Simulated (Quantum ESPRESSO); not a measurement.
# Which axis? Three views of Co₂Ge

Co₂Ge, hexagonal, space group P6₃/mmc (No. 194), with a = 3.907 Å and c = 4.884 Å. This is the relaxed structure, by LDA in Quantum ESPRESSO.

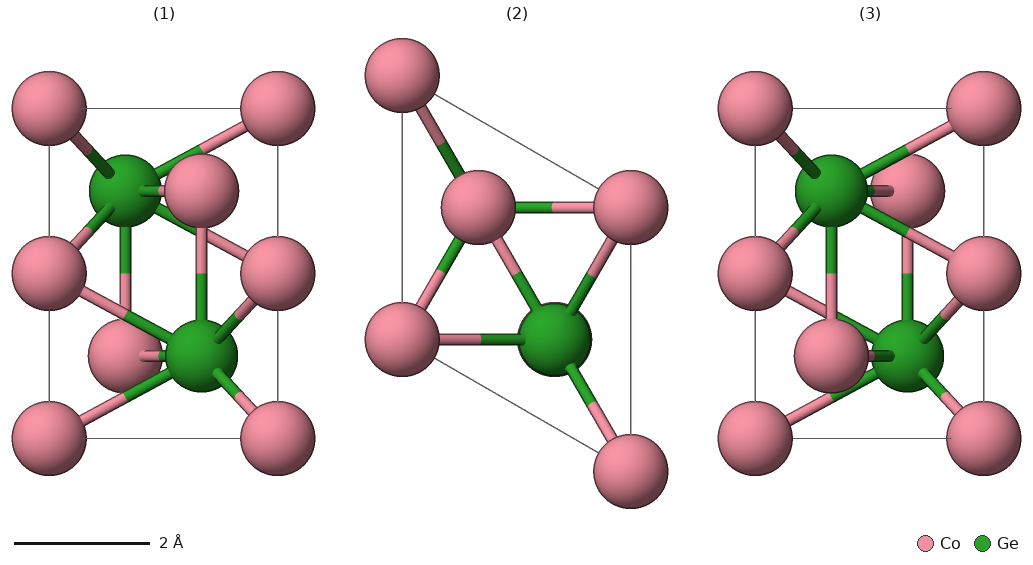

**Which panel looks down c?** Panel (2). Down c the outline of a hexagonal cell is a rhombus with angles of 60° and 120°, 3.91 Å on a side. The other two show rectangles of 3.38 by 4.88 Å, since a and b make an angle of 120° and so one of them is seen foreshortened.

Atoms that lie behind one another merge in such a view: the 16 balls drawn show at 10 places down a, 10 places down b and 6 places down c.

The structure is taken as given: this run doesn't tell whether it is the form that the compound takes at room conditions.

Measured cost: 4.3 min on 8 MPI ranks of Arm Neoverse V2, shared host (Quantum ESPRESSO's pw.x, cell relaxation, LDA, spin-polarised, Co2Ge, 6 atoms, k-mesh 6×6×4, cutoff 1306.1 eV).

[This study's Quantum ESPRESSO runs used version 7.5.]
